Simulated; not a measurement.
Single-point calculation, with input and output: WSi8

System: WSi8 (slab, 9 atoms in the cell).
Method: DFT, LDA, plane waves, PAW, spin-polarised.

The structure derives from a Materials Project entry. Figures and captions count atoms from 1; the log counts them from 0 in places.

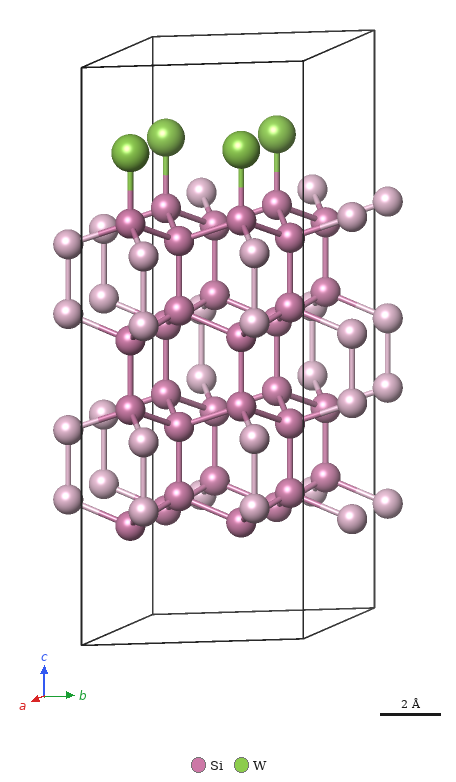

The structure (ball-and-stick view of the 2 × 2 repeat of the cell, with the vacuum cut short, seen slightly off an axis; neighbours outside the cell are drawn fainter). An atom can appear more than once, as a periodic image. Near neighbours in the periodic cell (some may lie outside the picture): Si has 3 Si at 2.35 Å; Si has 4 Si at 2.35 to 2.38 Å; Si has 3 Si at 2.35 Å and 1 W at 2.41 Å; W has 1 Si at 2.41 Å.

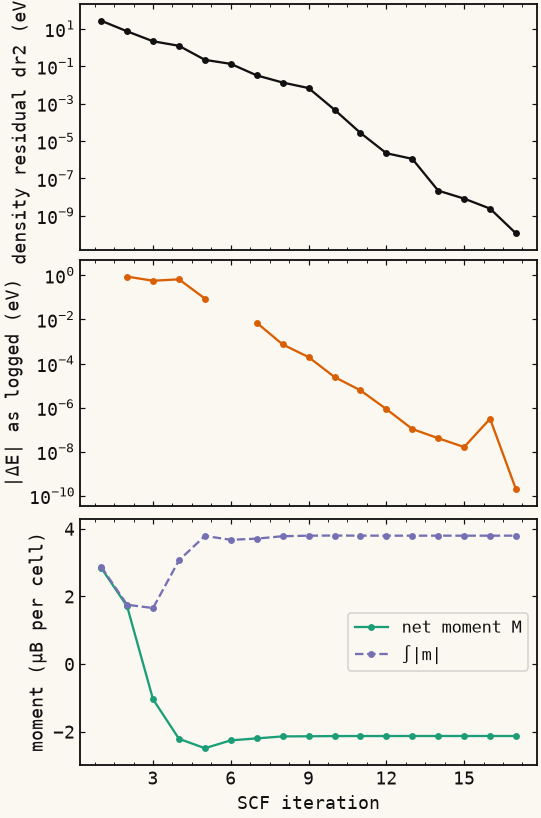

Convergence of the self-consistent field: density residual dr2, size of the energy change and magnetic moment against the SCF iteration. The residual falls at every step. The net moment goes from 2.8 to −2.1 μB per cell.

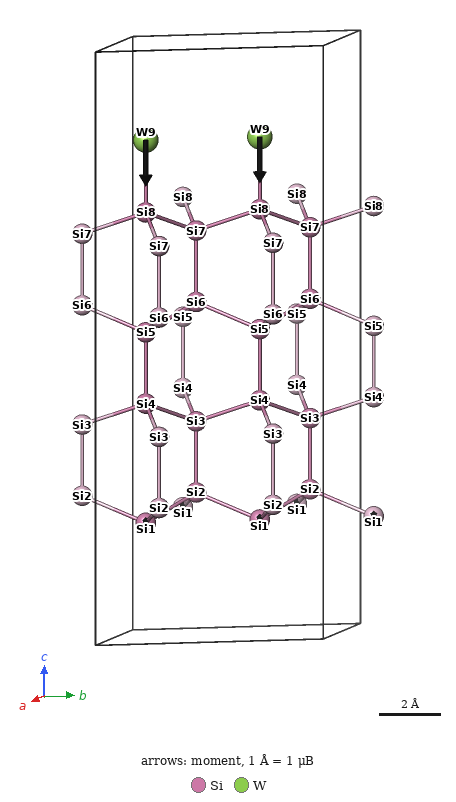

Magnetic moments of the sites as black arrows (ball-and-stick view of the 1 × 2 repeat of the cell, with the vacuum cut short, seen slightly off an axis; neighbours outside the cell are drawn fainter; atoms are numbered from 1 in the order of the input); small moments hardly show. The run is collinear, so the axis drawn is arbitrary. Site moments: W9 (−1.56 μB); Si1 (0.19 μB). They are counted near the atoms and needn't add up to the moment of the cell.

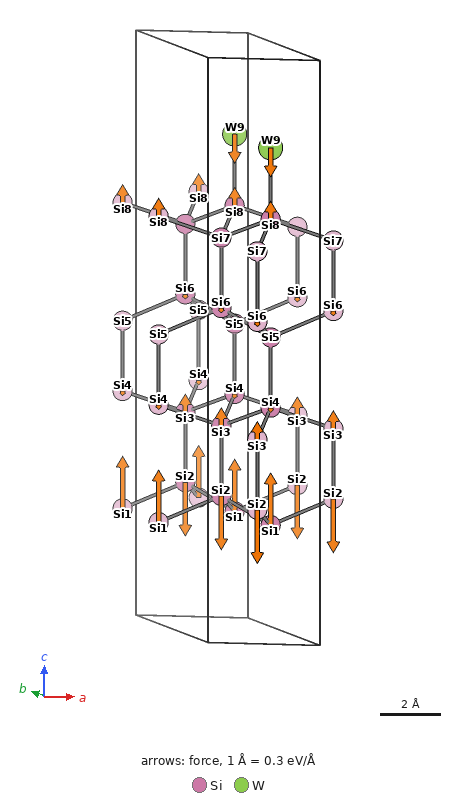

Forces on the atoms as orange arrows (ball-and-stick view of the 1 × 2 repeat of the cell, with the vacuum cut short, seen slightly off an axis; neighbours outside the cell are drawn fainter; atoms are numbered from 1 in the order of the input); the smallest are left out. The largest act on Si2 (0.55 eV/Å); Si1 (0.54 eV/Å); W9 (0.30 eV/Å); Si3, Si8 (0.19 eV/Å). The geometry is not a stationary point of this energy.

These pictures come from the run below.

The input
```yaml
crystal:
  lattice:
    - [3.8248883574, 0.0, 0.0]
    - [-1.9124441787, 3.3124504841, 0.0]
    - [0.0, 0.0, 29.2832821523]
  atoms:
    - { symbol: Si, position: [0.6666666667, 0.3333333333, 0.2902680087] }
    - { symbol: Si, position: [0.3333333333, 0.6666666667, 0.3174791265] }
    - { symbol: Si, position: [0.3333333333, 0.6666666667, 0.3982528453] }
    - { symbol: Si, position: [0.6666666667, 0.3333333333, 0.4254639631] }
    - { symbol: Si, position: [0.6666666667, 0.3333333333, 0.5063381008] }
    - { symbol: Si, position: [0.3333333333, 0.6666666667, 0.5336899806] }
    - { symbol: Si, position: [0.3333333333, 0.6666666667, 0.6147960075] }
    - { symbol: Si, position: [0.6666666667, 0.3333333333, 0.6423704017] }
    - { symbol: W, position: [0.6666666667, 0.3333333333, 0.7245906798], spin: 4.0 }
kpoints:
  mp_grid: { grid: [9, 9, 1] }
hamiltonian:
  xc: lda
scf:
  occupations: { method: gaussian, width: 0.05 }
  eigensolver: { kind: davidson }
output:
  forces: true
  eigenvalues: true
magnetization:
  spin_polarized: true
efield:
  axis: 3
  dipole_correction: true
  ramp_width: 0.04
```

Command:
```bash
dft run input.yaml --threads 2 --pin off --max-ram 5120MiB --backend cpu --events-out ev --progress --plain --runs-dir out
```

What the program printed
```
Engine: dft, x86_64-unknown-linux-gnu
Pseudopotentials: kind: paw
Pseudopotential: Si, paw, valence charge 4, recommended cutoff 420 eV (normal), Si.paw
Pseudopotential: W, paw, valence charge 14, recommended cutoff 420 eV (normal), W.paw
Functional definition: SPW92
  exchange = slater_x
  correlation = pw_c
Crystal: 9 atoms, lattice volume = 371.012 Å³
Basis set: ecut = 420 eV, 7249 PW (Γ)
Bands: 34, of which v1, the nominal top of the filled ones, is band 23 counted from 1 (22 counted from 0)
Symmetry: 6 space group operations
k-points: 12 of 81 (time reversal used)
Non-local potential: Si, projectors of the file, l = 0: 2, l = 1: 2, l = 2: 2
Non-local potential: W, projectors of the file, l = 0: 3, l = 1: 2, l = 2: 2, l = 3: 1
PAW form: soft (Blöchl's): semilocal exchange-correlation on the pseudo side does not see the compensation charge
PAW frozen core: Si, regenerated for the run's functional, and the local potential with it (the file was generated under x = pbe(κ = 0.804, μ = 0.2195149727645171), c = pbe(β = 0.06672455060314922))
PAW frozen core: W, regenerated for the run's functional, and the local potential with it (the file was generated under x = pbe(κ = 0.804, μ = 0.2195149727645171), c = pbe(β = 0.06672455060314922))
PAW one-centre angular grid: Si, 110 points (default); XC on 64 Gauss nodes
PAW one-centre angular grid: W, 590 points (default); XC on 64 Gauss nodes
Initial density: superposition of atomic densities (neutral atoms: chi_scale 0, normalization atom)
Starting moments: Σ|m| = 4 μB on 1 of 9 sites
Initial wavefunctions: pseudopotential atomic-orbital guess
Functional: x = slater, c = lda
iter 1 solved again at ethr=5.75e-2 eV; its pass at ethr=1.00e-1 eV (dr2=2.64e1 eV) is discarded
SCF iter   1: F=—  HF=-14992.732038 eV  |F-HF|=—  |Δ(HF+E_count)|=         —  Δρ=2.35e-2 (↑2.35e-2 ↓1.76e-2)  dr2=2.63e1  dr2_m=4.88e-1  M=2.842 μB ∫|m|=2.877 μB  β_m=1.00  ethr=5.75e-2  p=-0.000 e·Å  D=-2.58e-8 V/Å  ΔV_dip=0.00 eV  dr2_dipole=1.62e1  V_vac-E_F(+/−)=6.40/6.40 eV  ⟨swp⟩=2.0  Hψ=4479  notcnv=0
Mixer restart at iter 1: flushing history
efield: sawtooth ramp at fractional position 0.9874 (placed from the atoms, in the widest stretch of the axis that holds none; the zero of the levels goes with the place), width 0.0400; the density the first Hamiltonian is built on has a dipole p = -0.000 e·Å; the dipole correction subtracts the counter field D = -2.58e-8 V/Å, which shifts the + side's vacuum level by +0.00 eV against the − side's; the planar-averaged density in the ramp window peaks in size at 1.1e-6 e/Å³
preconditioner: auto → LDOS  [metal: Δε(μ)=0.025 eV  Ē_g=6.941 eV  σ=0.050 eV  W_gap=0.28  n_scr=34 (ndim 8)  ℏωp=11.9 eV  f_vac=0.417  D(μ)=5.53/eV (n_scr^D=14)]
spin=Collinear: LDOS preconditioning applied to the charge; magnetization (m = ρ↑ − ρ↓) channel mixes plain (no charge-response kernel on spin).
SCF iter   2: F=—  HF=-14991.854146 eV  |F-HF|=—  |Δ(HF+E_count)|=   8.78e-1  Δρ=1.62e-2 (↑1.62e-2 ↓1.21e-2)  dr2=7.17e0  dr2_m=2.41e-1  M=1.705 μB ∫|m|=1.751 μB  β_m=0.55  ethr=5.71e-2  p=0.066 e·Å  D=3.23e-2 V/Å  ΔV_dip=-0.95 eV  dr2_dipole=2.22e0  V_vac-E_F(+/−)=5.29/6.24 eV  ⟨swp⟩=2.0  Hψ=1632  notcnv=0
density mixer auto → msr1: a metal under ldos (density of states about μ 1.23 of a free-electron gas's, 34 screened modes)
SCF iter   3: F=—  HF=-14991.283182 eV  |F-HF|=—  |Δ(HF+E_count)|=   5.71e-1  Δρ=1.41e-2 (↑1.29e-2 ↓1.41e-2)  dr2=2.11e0  dr2_m=5.81e-1  M=-1.044 μB ∫|m|=1.654 μB  β_m=0.77  ethr=1.56e-2  p=0.129 e·Å  D=6.30e-2 V/Å  ΔV_dip=-1.84 eV  dr2_dipole=1.99e0  V_vac-E_F(+/−)=4.04/5.88 eV  ⟨swp⟩=4.2  Hψ=1816  notcnv=0  defer=3
SCF iter   4: F=—  HF=-14990.621562 eV  |F-HF|=—  |Δ(HF+E_count)|=   6.62e-1  Δρ=7.69e-3 (↑7.69e-3 ↓5.09e-3)  dr2=1.21e0  dr2_m=1.08e-1  M=-2.213 μB ∫|m|=3.065 μB  β_m=0.80  ethr=4.58e-3  p=0.066 e·Å  D=3.24e-2 V/Å  ΔV_dip=-0.95 eV  dr2_dipole=2.05e-1  V_vac-E_F(+/−)=4.51/5.46 eV  ⟨swp⟩=4.1  Hψ=1860  notcnv=0  defer=8
SCF iter   5: F=—  HF=-14990.532346 eV  |F-HF|=—  |Δ(HF+E_count)|=   8.92e-2  Δρ=7.71e-3 (↑6.88e-3 ↓7.71e-3)  dr2=2.15e-1  dr2_m=1.76e-1  M=-2.491 μB ∫|m|=3.787 μB  β_m=0.70  ethr=2.63e-3  p=0.071 e·Å  D=3.47e-2 V/Å  ΔV_dip=-1.02 eV  dr2_dipole=6.01e-2  V_vac-E_F(+/−)=4.07/5.09 eV  ⟨swp⟩=4.7  Hψ=1926  notcnv=0  defer=9
SCF iter   6: F=—  HF=-14990.512916 eV  |F-HF|=—  |Δ(HF+E_count)|=         —  Δρ=3.33e-3 (↑2.55e-3 ↓3.33e-3)  dr2=1.31e-1  dr2_m=2.72e-2  M=-2.259 μB ∫|m|=3.672 μB  β_m=0.70  ethr=4.68e-4  p=0.068 e·Å  D=3.33e-2 V/Å  ΔV_dip=-0.98 eV  dr2_dipole=3.14e-2  V_vac-E_F(+/−)=4.12/5.09 eV  ⟨swp⟩=4.2  Hψ=1818  notcnv=0  defer=9
SCF iter   7: F=—  HF=-14990.505830 eV  |F-HF|=—  |Δ(HF+E_count)|=   7.09e-3  Δρ=1.11e-3 (↑1.01e-3 ↓1.11e-3)  dr2=3.18e-2  dr2_m=2.90e-3  M=-2.201 μB ∫|m|=3.706 μB  β_m=0.81  ethr=2.84e-4  p=0.069 e·Å  D=3.37e-2 V/Å  ΔV_dip=-0.99 eV  dr2_dipole=1.71e-3  V_vac-E_F(+/−)=4.07/5.06 eV  ⟨swp⟩=3.6  Hψ=1721  notcnv=0  defer=9
SCF iter   8: F=—  HF=-14990.506568 eV  |F-HF|=—  |Δ(HF+E_count)|=   7.38e-4  Δρ=3.99e-4 (↑3.12e-4 ↓3.99e-4)  dr2=1.32e-2  dr2_m=2.94e-4  M=-2.142 μB ∫|m|=3.778 μB  β_m=0.83  ethr=6.92e-5  p=0.071 e·Å  D=3.45e-2 V/Å  ΔV_dip=-1.01 eV  dr2_dipole=1.22e-2  V_vac-E_F(+/−)=3.98/4.99 eV  ⟨swp⟩=4.8  Hψ=1942  notcnv=0  defer=11
SCF iter   9: F=—  HF=-14990.506371 eV  |F-HF|=—  |Δ(HF+E_count)|=   1.97e-4  Δρ=1.85e-4 (↑1.38e-4 ↓1.85e-4)  dr2=6.70e-3  dr2_m=4.72e-5  M=-2.138 μB ∫|m|=3.794 μB  β_m=0.89  ethr=2.87e-5  p=0.068 e·Å  D=3.31e-2 V/Å  ΔV_dip=-0.97 eV  dr2_dipole=5.88e-3  V_vac-E_F(+/−)=3.99/4.96 eV  ⟨swp⟩=2.3  Hψ=1415  notcnv=0  defer=4
iter 10 solved again at ethr=1.02e-6 eV; its pass at ethr=1.46e-5 eV (dr2=4.69e-4 eV) is discarded
SCF iter  10: F=—  HF=-14990.506346 eV  |F-HF|=—  |Δ(HF+E_count)|=   2.46e-5  Δρ=1.01e-4 (↑9.90e-5 ↓1.01e-4)  dr2=4.67e-4  dr2_m=1.80e-5  M=-2.132 μB ∫|m|=3.798 μB  β_m=0.80  ethr=1.02e-6  p=0.066 e·Å  D=3.23e-2 V/Å  ΔV_dip=-0.94 eV  dr2_dipole=2.91e-4  V_vac-E_F(+/−)=3.99/4.94 eV  ⟨swp⟩=3.7  Hψ=2830  notcnv=0
SCF iter  11: F=—  HF=-14990.506340 eV  |F-HF|=—  |Δ(HF+E_count)|=   6.13e-6  Δρ=3.13e-5 (↑2.90e-5 ↓3.13e-5)  dr2=2.70e-5  dr2_m=1.81e-6  M=-2.131 μB ∫|m|=3.795 μB  β_m=0.75  ethr=1.01e-6  p=0.066 e·Å  D=3.21e-2 V/Å  ΔV_dip=-0.94 eV  dr2_dipole=6.93e-7  V_vac-E_F(+/−)=3.99/4.93 eV  ⟨swp⟩=3.0  Hψ=1475  notcnv=0
SCF iter  12: F=—  HF=-14990.506341 eV  |F-HF|=—  |Δ(HF+E_count)|=   8.65e-7  Δρ=1.62e-5 (↑1.55e-5 ↓1.62e-5)  dr2=2.22e-6  dr2_m=7.79e-7  M=-2.131 μB ∫|m|=3.794 μB  β_m=0.82  ethr=5.87e-8  p=0.066 e·Å  D=3.22e-2 V/Å  ΔV_dip=-0.94 eV  dr2_dipole=1.42e-6  V_vac-E_F(+/−)=3.99/4.93 eV  ⟨swp⟩=3.5  Hψ=1688  notcnv=0
SCF iter  13: F=—  HF=-14990.506341 eV  |F-HF|=—  |Δ(HF+E_count)|=   1.08e-7  Δρ=3.51e-6 (↑3.51e-6 ↓3.40e-6)  dr2=1.11e-6  dr2_m=2.86e-8  M=-2.130 μB ∫|m|=3.794 μB  β_m=0.83  ethr=4.83e-9  p=0.066 e·Å  D=3.22e-2 V/Å  ΔV_dip=-0.94 eV  dr2_dipole=1.19e-6  V_vac-E_F(+/−)=3.99/4.93 eV  ⟨swp⟩=3.1  Hψ=1578  notcnv=0
SCF iter  14: F=—  HF=-14990.506341 eV  |F-HF|=—  |Δ(HF+E_count)|=   4.13e-8  Δρ=1.12e-6 (↑8.76e-7 ↓1.12e-6)  dr2=2.23e-8  dr2_m=2.63e-9  M=-2.130 μB ∫|m|=3.794 μB  β_m=0.91  ethr=2.41e-9  p=0.066 e·Å  D=3.23e-2 V/Å  ΔV_dip=-0.94 eV  dr2_dipole=1.16e-8  V_vac-E_F(+/−)=3.99/4.93 eV  ⟨swp⟩=2.1  Hψ=1378  notcnv=0
iter 15 did not close the SCF: its close was put off for the exchange–correlation potential of the local minority spin (scf_convergence_deferred on its scf_iter line)
SCF iter  15: F=-14990.506341 eV  HF=-14990.506341 eV  |F-HF|=5.93e-9  |Δ(HF+E_count)|=   1.64e-8  Δρ=4.89e-7 (↑4.89e-7 ↓4.75e-7)  dr2=8.37e-9  dr2_m=3.38e-10  M=-2.130 μB ∫|m|=3.794 μB  β_m=0.82  ethr=4.85e-11  p=0.066 e·Å  D=3.23e-2 V/Å  ΔV_dip=-0.95 eV  dr2_dipole=2.21e-11  V_vac-E_F(+/−)=3.99/4.93 eV  ⟨swp⟩=4.8  Hψ=2220  notcnv=0
iter 16 met the thresholds in force, and the SCF goes on: an eigenvalue changes by 1.51 meV, over its tolerance of 1.00 meV (output.eigenvalues, Limitations)
SCF iter  16: F=-14990.506341 eV  HF=-14990.506341 eV  |F-HF|=1.92e-9  |Δ(HF+E_count)|=   3.15e-7  Δρ=2.80e-7 (↑1.74e-7 ↓2.80e-7)  dr2=2.45e-9  dr2_m=5.83e-11  M=-2.130 μB ∫|m|=3.794 μB  β_m=0.71  ethr=1.82e-11  p=0.066 e·Å  D=3.23e-2 V/Å  ΔV_dip=-0.95 eV  dr2_dipole=5.97e-11  V_vac-E_F(+/−)=3.99/4.93 eV  ⟨swp⟩=3.8  Hψ=1735  notcnv=0
SCF iter  17: F=-14990.506341 eV  HF=-14990.506341 eV  |F-HF|=1.18e-10  |Δ(HF+E_count)|=  2.00e-10  Δρ=6.12e-8 (↑5.15e-8 ↓6.12e-8)  dr2=1.16e-10  dr2_m=2.94e-12  M=-2.130 μB ∫|m|=3.795 μB  ethr=5.32e-12  p=0.066 e·Å  D=3.23e-2 V/Å  ΔV_dip=-0.95 eV  dr2_dipole=5.26e-12  V_vac-E_F(+/−)=3.99/4.93 eV  ⟨swp⟩=3.0  Hψ=1526  notcnv=0
SCF 1 converged in 17 iterations: F = -14990.506341 eV  dr2 = 1.16e-10
  Residual-converged pass: ⟨swp⟩=1.8  Hψ=945  notcnv=0  max |occ|·‖R‖ = 6.7e-6 eV (tolerance 6.7e-6 eV)  dr2=1.14e-10  dr2_m=2.98e-12  dr2_onsite=1.74e-12  max |Δocc| = 3.4e-11
  greatest PAW one-centre occupation: 1.000 electrons in one spin orbital (limit 2), on the W atom at site 8 (counted from 0), in its partial waves of l = 0
the search or the solves at the SCF's close seem to have found levels that the self-consistency loop had missed (the run counts 2). By its estimate they hold under 1e-12 electrons; where the run keeps them, the occupations were computed again with them
SCF converged after 17 iterations
an eigenvalue changed by more than its tolerance at an iteration that met the thresholds in force, so the SCF went on 1 time: the last check found none over its tolerance
Magnetization: -2.1303 μB (21.9349 up, 24.0651 down)
Absolute magnetization: 3.7971 μB (∫|ρ↑−ρ↓|, with the PAW one-centre terms)
Spin contamination: 0.8395 ħ² per cell (⟨S²⟩ above its minimum at these occupations)
Per-site moments (μB) at R_I (Å): [(0.19227179625027632, 0.9684117027844751), (0.03473977245184795, 0.9684117027844751), (0.04874586566556685, 0.9684117027844754), (0.013315991371753187, 0.9684117027844754), (0.006802799017296301, 0.9689901335090884), (-0.00836984438687118, 0.9689901335090884), (-0.040104715627567955, 0.9699098844818335), (0.019347609930486894, 0.9699098844818335), (-1.5572172907682005, 0.9931678359251849)]
Free energy (F): -14990.506341 eV
Harris-Foulkes:  -14990.506341 eV  (|F-HF|=1.18e-10)
Internal energy: -14990.501864 eV  (E = F + TS)
E sigma→0 (E₀):  -14990.504102 eV
Entropy (-TS):   -0.004477 eV (-0.497 meV/atom)
Fermi energy:    1.263986 eV
Dipole field:    D = 0.032284 V/Å  (p = 0.066194 e·Å, saw-weighted, corrected)
Work function:   Φ+ = 3.9892 eV   Φ− = 4.9346 eV
Levels:          The Fermi level and band energies are counted from a zero that moves with the ramp; work functions are not
--- Per-component energies (eV) ---
  E_band       = -488.206986
  E_kinetic    = 761.969266
  E_local      = -17383.307314  (includes V_loc(G=0)·N_el)
  E_nonlocal   = 227.563382
  E_hartree    = 8332.430944
  E_xc         = -694.224716
  E_vxc        = -604.132071  (∫ρ·V_xc dr)
  E_paw        = -12199.033076  (= ΣΔE_a)
  E_vpaw       = -153.541917  (= ΣTr[D̂ρ^β])
  E_aug_tail   = -0.000014  (compensation charges beyond the density's cutoff)
  E_efield     = 0.001069  (sawtooth field / dipole correction)
  E_vefield    = -1.621248  (∫n·V_field dr)
  E_ewald      = 5963.140798
  E_core_change = 0.957799  (= ΣΔE_core)
  E_smearing   = -0.004477  (= −TS)
  E_closure    = -0.000000  (closes the sum)
  Σ components = -14990.506341   (vs F -14990.506341, Δ=0.00e0)
--- Forces (eV/Å), atoms counted from 1 ---
  atom   1  Si     0.00000000     0.00000000     0.53550090
  atom   2  Si    -0.00000000    -0.00000000    -0.55313629
  atom   3  Si     0.00000000    -0.00000000     0.18865179
  atom   4  Si     0.00000000     0.00000000    -0.05225998
  atom   5  Si     0.00000000     0.00000000     0.02626731
  atom   6  Si     0.00000000    -0.00000000    -0.05289885
  atom   7  Si     0.00000000    -0.00000000     0.02060563
  atom   8  Si     0.00000000     0.00000000     0.18945625
  atom   9  W     -0.00000000     0.00000000    -0.30247316
  max |Σ_I F_I| component: 2.86e-4 eV/Å
--- Band table (eV; the first three rows and the last of 24) ---
  k-point 0 ↑: bands = ["-72.4487", "-36.4854", "-36.4854", "-36.4046", "-10.6063", "-10.1003", "-9.4024", "-8.7479", "-5.2470", "-3.9114", "-2.3288", "-1.1793", "0.0551", "0.0551", "0.1238", "0.4033", "0.4033", "0.8411", "0.8411", "1.2637", "1.2637", "1.2826", "1.8803", "1.8803", "2.1321", "2.6103", "2.6580", "2.6580", "3.1281", "3.7167", "3.7167", "3.9757", "4.3354", "4.3354"]
  k-point 1 ↑: bands = ["-72.4486", "-36.4890", "-36.4863", "-36.4043", "-10.4625", "-9.9569", "-9.2585", "-8.6018", "-5.1721", "-3.8439", "-2.2617", "-1.1742", "-1.0062", "-0.5609", "-0.2264", "-0.1409", "0.0188", "0.1335", "0.5366", "0.5855", "1.0102", "1.2593", "1.7694", "2.0200", "2.1307", "2.6227", "2.6414", "3.0904", "3.5781", "4.0361", "4.1555", "4.3382", "4.4579", "4.7973"]
  k-point 2 ↑: bands = ["-72.4484", "-36.4980", "-36.4887", "-36.4033", "-10.0382", "-9.5342", "-8.8346", "-8.1701", "-5.0720", "-3.8658", "-2.6769", "-2.4180", "-2.0410", "-1.5946", "-1.2361", "-0.7568", "-0.4060", "-0.3813", "0.0897", "0.2760", "0.5167", "1.0604", "1.5442", "1.7750", "2.3872", "2.5575", "2.5678", "2.9302", "3.2144", "3.7937", "4.3513", "4.6263", "4.9329", "5.0893"]
  k-point 11 ↓: bands = ["-73.3449", "-37.6802", "-37.6802", "-37.5399", "-7.4846", "-7.4772", "-7.2705", "-6.4645", "-5.9425", "-5.7060", "-5.3783", "-5.2518", "-3.6126", "-3.1811", "-2.6223", "-2.0705", "-1.8247", "-1.8222", "-1.0112", "-0.9858", "0.2263", "0.2348", "0.2764", "0.5334", "1.4885", "2.0746", "2.8491", "3.2469", "3.7032", "4.0292", "4.7029", "4.8265", "5.0589", "6.0922"]
```

Results in brief

```csv
quantity,value
outcome,converged
electrons treated,46
free energy,−14990.5063 eV
Fermi energy,1.264 eV
gap on the k-point mesh,none (metallic)
net moment of the cell,−2.13 μB
integrated absolute moment,3.80 μB
largest force (length of the vector),0.553 eV/Å
hardware,"2 threads of Intel Xeon (Granite Rapids), 32 GiB of memory available, shared host"
wall time,14 s (CPU time 28 s)
peak memory,0.66 GiB
```

Notes

Settings chosen away from the usual ones: hamiltonian.xc set to lda (from pbesol); scf.eigensolver.kind set to davidson; basis.ecutwfc removed. Spin–orbit coupling is left out, which matters for W.
